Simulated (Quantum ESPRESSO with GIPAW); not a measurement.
# Chemical-shift anisotropy of ¹⁵N in C₂H₈IN

C₂H₈IN in the monoclinic space group C2/m. The magnetic shielding tensors come from a GIPAW calculation (PBEsol, Quantum ESPRESSO), after the atoms had been relaxed in the given cell. The plot shows what the N site would give in a powder that doesn't spin, from the shielding tensor alone; couplings to other nuclei are left out, and 0.52 ppm of broadening is added. No reference line is used, so all values count from the isotropic shift.

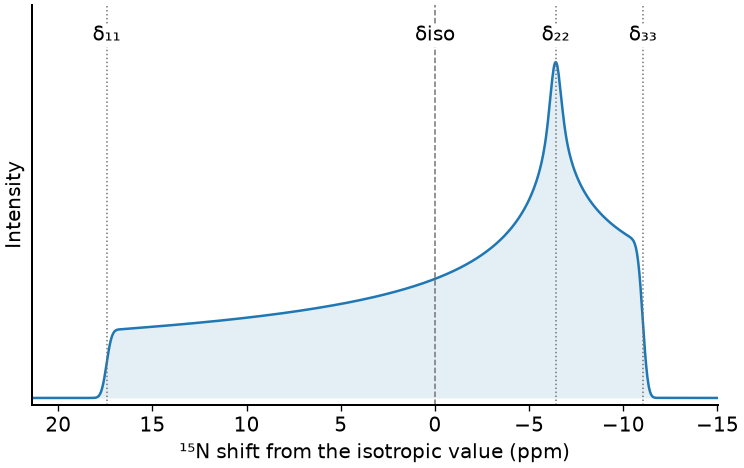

## Read from the plot

1. At which shifts do the tensor's principal values lie?
2. Where would the line stand under fast magic-angle spinning?
3. How large is the span?

## Answers

1. 17.4, −6.4 and −11.0 ppm: the two ends and the peak between them.
2. At zero, their mean.
3. 28.4 ppm.

Each N atom has two C and two H at 1.06 to 1.48 Å. No spin–orbit coupling is included, which matters for iodine and for light atoms bound to it. The run says nothing on whether this crystal structure is the stable one.

Measured cost of this study's runs, whether or not they are used above (PBEsol, H8C2IN, 24 atoms, k-mesh 3×3×4, cutoff 55 Ry), all on 4 MPI ranks of Arm Neoverse V1, shared host:

| program | run | wall time |
| --- | --- | --- |
| Quantum ESPRESSO | SCF | 67 s |
| Quantum ESPRESSO's gipaw.x | NMR shieldings | 12 min |

Each time is that of one step. Some steps read the files of earlier runs, which need not all be listed here.

[This study's Quantum ESPRESSO runs used a patched development version (8.0dev).]
